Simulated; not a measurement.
# Y 4d states at the surface of Y

A free-standing slab of Y with (100) faces, 10 atomic layers thick. Calculated with the PBEsol functional (a plane-wave cutoff of 420 eV and 10 × 8 × 1 k-points). Curves are smoothed (Gaussian, σ = 0.15 eV).

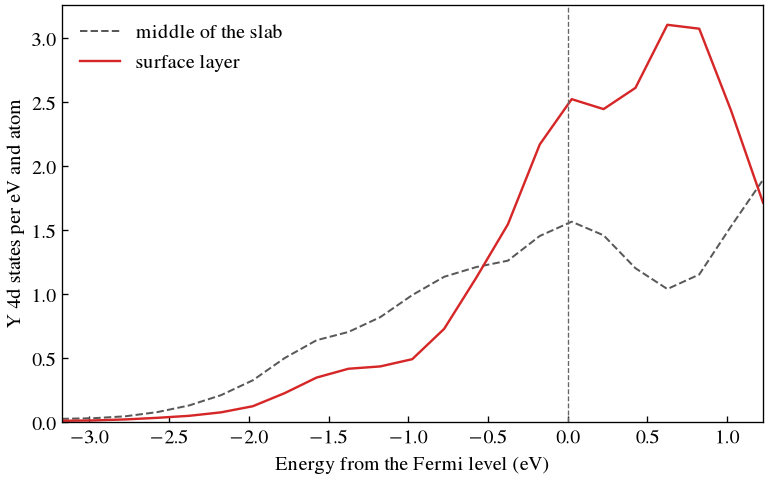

In the range drawn the filled Y 4d states of a surface atom lie at −0.62 eV on average, those of an atom in the middle of the slab at −0.88 eV. At the Fermi level the surface atom has 2.5 Y 4d states per eV, the inner one 1.6.

So thin a slab has no true bulk in its middle.

Measured cost: 59 s on 4 threads of Arm Neoverse V1, shared host (SCF, states at listed k-points, fields at the nuclei and DOS, PBEsol, Y, 10 atoms, k-mesh 10×8×1, cutoff 420 eV).
